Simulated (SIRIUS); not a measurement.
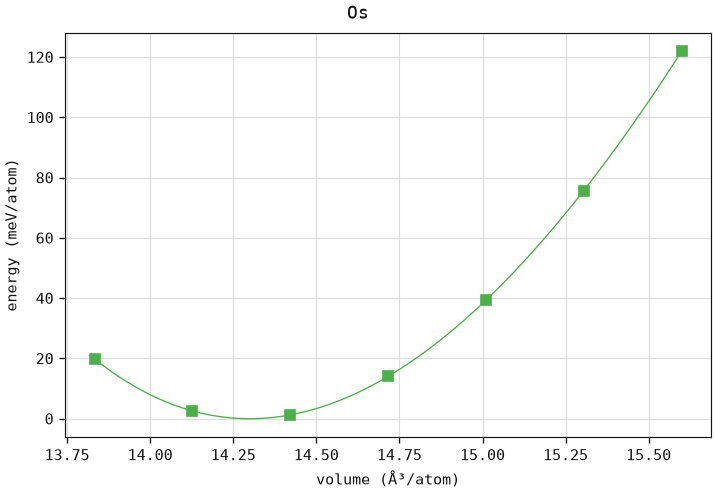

Plotted: energy against volume for Os, space group Fm-3m (No. 225).

Starting cell:
```
Os
1.0
     0.00000    1.94500    1.94500
     1.94500    0.00000    1.94500
     1.94500    1.94500    0.00000
Os
1
Cartesian
  0.0000 0.0000 0.0000
```

Computed with SIRIUS 7.10.0: plane-wave DFT, no spin polarisation; energies at scaled volumes of the given cell, shape and fractions fixed, counted from the fit's minimum, third-order Birch-Murnaghan fit. Level: PBE.

| setting | value |
| --- | --- |
| k mesh | 12×12×12 |
| occupations | Fermi–Dirac |
| smearing width | 0.05 eV |
| potentials | dojo sr pbe 0.4.1 standard |
| wave cutoff | 1030 eV |
| density cutoff | 4119 eV |

From this curve and the settings, what does the calculation give for the pressure at the same points?

The pressure falls from 14.04 GPa at volume 13.83 Å³/atom to −27.60 GPa at 15.60 Å³/atom, and changes sign near 14.30 Å³/atom.

```csv
volume (Å³/atom),pressure (GPa)
13.83,14.04
14.13,4.87
14.42,-3.27
14.72,-10.50
15.01,-16.91
15.30,-22.58
15.60,-27.60
```

Run time: the PBE equation of state behind this took 2.5 min on one thread of Arm Neoverse V1. The host was shared with other jobs, which can slow a run.
